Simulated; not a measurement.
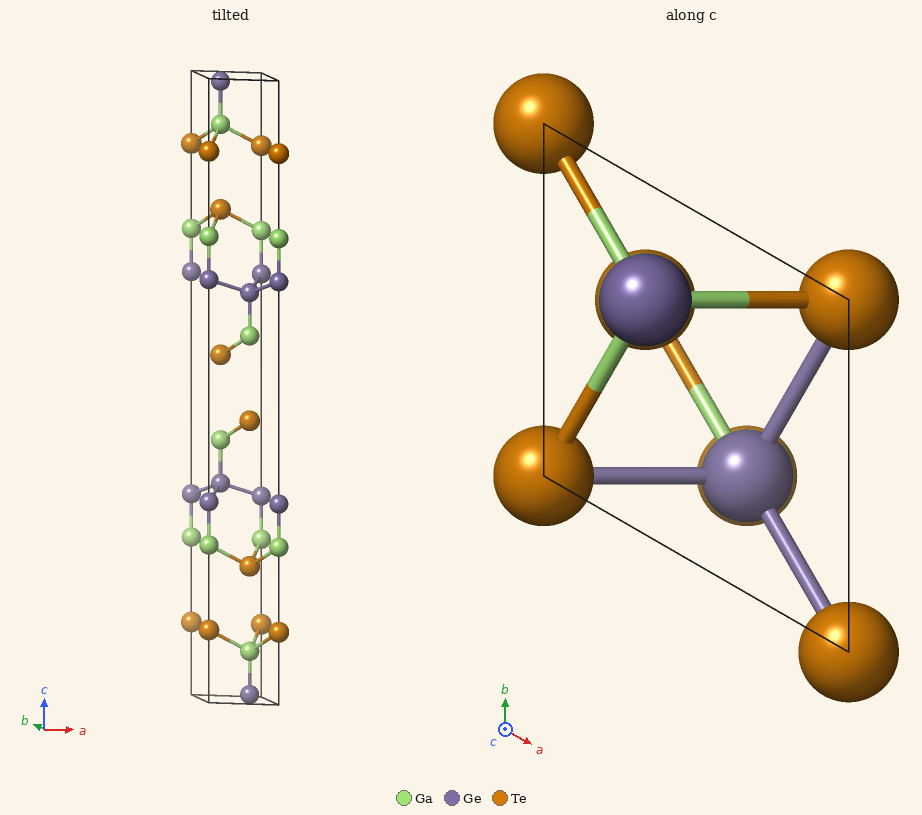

A ball-and-stick rendering, viewed slightly off an axis and along the c axis. Thin lines show the conventional unit cell, with boundary atoms drawn in all their periodic places.

GaGeTe, space group R-3m (No. 166), a = 4.054 Å, b = 4.054 Å, c = 35.004 Å, α = 90.00°, β = 90.00°, γ = 120.00°. The structure was taken from a structure listed in the Materials Project. Earlier steps of the study, as a rule a relaxation of our own, may have changed the cell and positions, so they can lie some per cent off the listed ones. It was the input of a calculation with the program.

This one geometry was computed with an electronic-structure code (DFT, plane waves, PAW) at six levels of theory: HSE06, LC-wPBE, r2SCAN, PBE with spin-orbit coupling, PBE and dielectric-dependent PBE0 (fraction 1/eps_inf of PBE).

### Which level gives the highest pressure at this volume, and what does that say about its equilibrium volume?

Highest: PBE with spin-orbit coupling (2.7 GPa), PBE (2.6 GPa) and dielectric-dependent PBE0 (fraction 1/eps_inf of PBE) (2.3 GPa), which points to the largest equilibrium volume. Lowest, with the smallest volume: LC-wPBE (-2.6 GPa). Levels within 0.5 GPa of each other can't be told apart.

### How does the band gap change with the level of theory?

PBE with spin-orbit coupling: a gap of 0.10 eV, direct; PBE: a gap of 0.17 eV, direct; r2SCAN: a gap of 0.50 eV, direct; dielectric-dependent PBE0 (fraction 1/eps_inf of PBE): a gap of 0.56 eV, direct; HSE06: a gap of 0.87 eV, direct; LC-wPBE: a gap of 4.97 eV, indirect.

### Collect the results in a table.

| level | cutoff (eV) | k-mesh of the run's cell | gap (eV) | pressure (GPa) |
| --- | --- | --- | --- | --- |
| HSE06 | 420 | 4×4×4 | 0.87 | 1.3 |
| LC-wPBE | 420 | 4×4×4 | 4.97 | -2.6 |
| r2SCAN | 500 | 8×8×8 | 0.50 | 0.7 |
| PBE with spin-orbit coupling | 420 | 8×8×8 | 0.10 | 2.7 |
| PBE | 420 | 8×8×8 | 0.17 | 2.6 |
| dielectric-dependent PBE0 (fraction 1/eps_inf of PBE) | 420 | 4×4×4 | 0.56 | 2.3 |

Gaps are taken on the k-mesh or band path of each run.

Timing: 6 timed runs behind this (inputs of 6 atoms) needed 12 s to 7.8 min of wall time each (median 94 s), on 4 threads of Arm Neoverse V1. Of these: PBE band structure, 12 s; r2SCAN single point, 21 s; LC-wPBE single point, 99 s; HSE06 single point, 3.5 min. Launch command: `dft run input.yaml --threads 4 --pin off --max-ram 5529MiB --backend cpu --events-out ev --progress --plain --runs-dir out`. Each time covers all that its run computed. The hosts were shared, so the times are rough. The program was a development build.
